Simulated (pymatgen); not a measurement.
# Which form of MoN₂H₈O₄?

MoN₂H₈O₄ is shown here in two structures: monoclinic C2/m with a = 12.763 Å, b = 6.669 Å, c = 7.848 Å and β = 117.2°, and monoclinic P2₁/c with a = 6.291 Å, b = 7.943 Å, c = 12.115 Å and β = 112.2°; both cells were computed by DFT. Both are simulations from the crystal structure: Cr Kα radiation (2.2910 Å), from 0° to 45°, kinematic theory, the atoms at rest. Lines under 1 % of the strongest are left out.

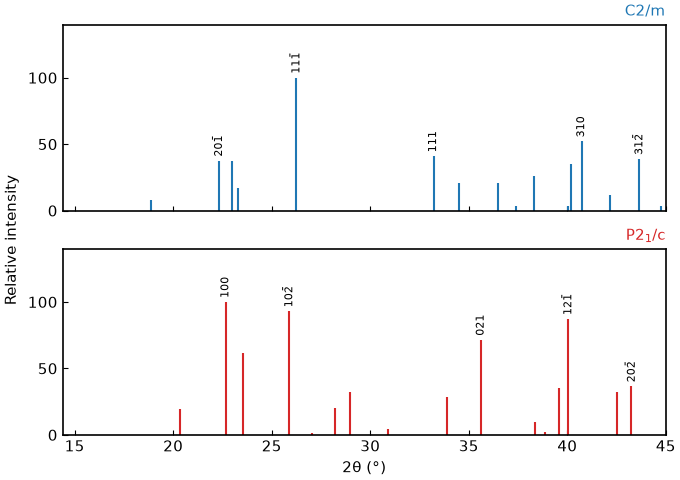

A line at 40.73° (52 %) points to C2/m: P2₁/c has none within 0.6° of it. A line at 35.63° (72 %) points to P2₁/c: C2/m has none within 0.6° of it. The C2/m form takes 9.9 Å³ an atom, the P2₁/c form 9.3 Å³. The simulation doesn't tell which of the two is stable.

Run times and hardware (pymatgen, X-ray powder pattern, MoH8N2O4): 2 runs, 1.4 s each, on 1 thread of Arm Neoverse V1, shared host.
